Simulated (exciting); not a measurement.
The calculation's input:

```
<input>
  <title>GaCo</title>
  <structure speciespath="./" tshift="false">
    <crystal scale="1">
      <basevect>5.438631786673 0.000000000000 0.000000000000</basevect>
      <basevect>0.000000000000 5.438631786673 0.000000000000</basevect>
      <basevect>0.000000000000 0.000000000000 5.438631786673</basevect>
    </crystal>
    <species speciesfile="Ga.xml" rmt="2">
      <atom coord="0.500000000000 0.500000000000 0.500000000000" bfcmt="0 0 0"/>
    </species>
    <species speciesfile="Co.xml" rmt="2">
      <atom coord="0.000000000000 0.000000000000 0.000000000000" bfcmt="0 0 -8"/>
    </species>
  </structure>
  <groundstate do="fromscratch" ngridk="9 9 9" rgkmax="8" gmaxvr="14" lmaxapw="10" lmaxmat="10" lmaxvr="8" xctype="GGA_PBE" stype="Fermi Dirac" swidth="0.00183747" nempty="24" ValenceRelativity="iora*" epsengy="1e-06" epspot="1e-06" maxscl="120" tforce="true" outputlevel="normal">
    <spin reducebf="0.5"/>
  </groundstate>
  <properties>
    <chargedensityplot>
      <plot3d>
        <box grid="15 15 15">
          <origin coord="0 0 0"/>
          <point coord="1 0 0"/>
          <point coord="0 1 0"/>
          <point coord="0 0 1"/>
        </box>
      </plot3d>
    </chargedensityplot>
    <elfplot>
      <plot3d>
        <box grid="15 15 15">
          <origin coord="0 0 0"/>
          <point coord="1 0 0"/>
          <point coord="0 1 0"/>
          <point coord="0 0 1"/>
        </box>
      </plot3d>
    </elfplot>
    <exccplot>
      <plot3d>
        <box grid="15 15 15">
          <origin coord="0 0 0"/>
          <point coord="1 0 0"/>
          <point coord="0 1 0"/>
          <point coord="0 0 1"/>
        </box>
      </plot3d>
    </exccplot>
  </properties>
</input>
```

Command:

```sh
OMP_NUM_THREADS=1 exciting_smp
```

Below, planes, directions and counts refer to the conventional cell (a = 2.88 Å, b = 2.88 Å, c = 2.88 Å, α = 90.00°, β = 90.00°, γ = 90.00°).

Space group Pm-3m; spin-polarised.

These are results of exciting sodium, exciting Kohn-Sham DFT of a periodic cell, PBE, all-electron LAPW+lo, shipped species files, not measurements.

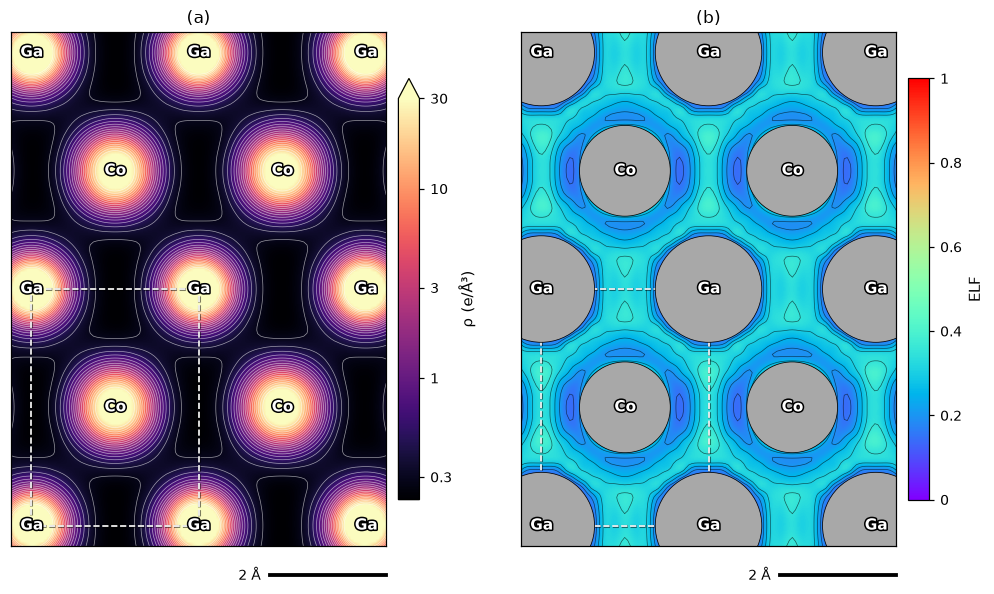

GaCo. (a) total electron density; (b) electron localisation function on the (011̄) plane of the conventional cell. Grey discs cover the atomic cores in the ELF map.

The calculation treats all electrons.

Q: What does the map show?

A:
- The plane passes through Ga and Co nuclei.
- Ga–Co (2.49 Å): ρ at the midpoint is about 0.33 e/Å³; the ELF is about 0.30 at the midpoint; no localised pair shows between them.
- Between the atoms the lowest density in this plane is 0.23 e/Å³.

The PBE single point behind this (2 atoms in its input) took 3 min of wall time on one thread of Arm Neoverse V2. The host was shared with other jobs, which can slow a run.
